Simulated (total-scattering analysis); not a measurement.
# Liquid CdTe: structure factor

Liquid CdTe at 1200 K, in a periodic box of 1000 atoms; classical molecular dynamics, Stillinger-Weber II-VI potential (Zhou et al., Phys. Rev. B 88, 085309 (2013)). The density is 5.53 g/cm³. All curves are averages over 8.0 ps. How it was made: 1000 atoms placed at random at 6.23 g/cm³, melted at 2600 K for 8 ps, cooled at 100 K/ps. Whether it lies above its melting point isn't tested.

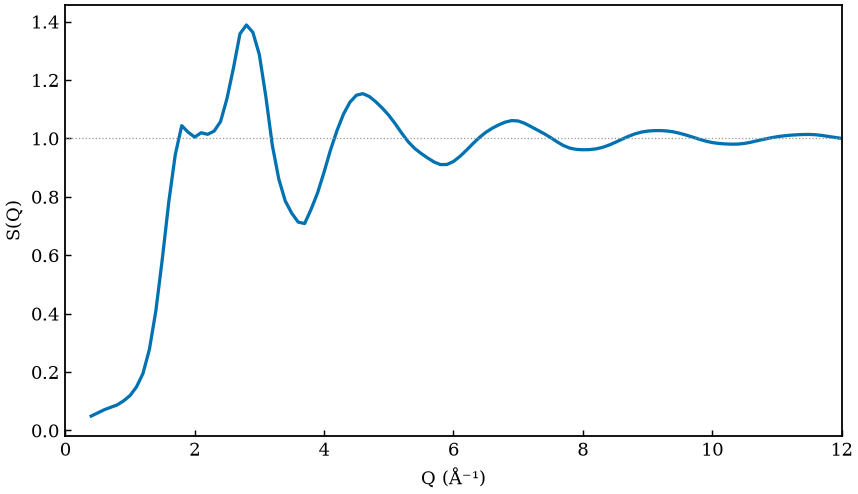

The highest peak, about 1.4, stands at 2.80 Å⁻¹. The curve is the one for X-rays. Another peak follows at 4.6 Å⁻¹. Beyond 6 Å⁻¹ the maxima of the curve follow one another every 2.27 Å⁻¹ or so. Such a ripple comes from one sharp distance of about 2π/2.27 = 2.8 Å: the nearest Cd–Te pairs, 2.88 Å apart.

Unless a measurement is named, the values are calculated.

Measured cost: 2.7 min on 1 thread of Arm Neoverse V1, shared host (LAMMPS, dynamics of 71193 steps in all, CdTe, 1000 atoms).
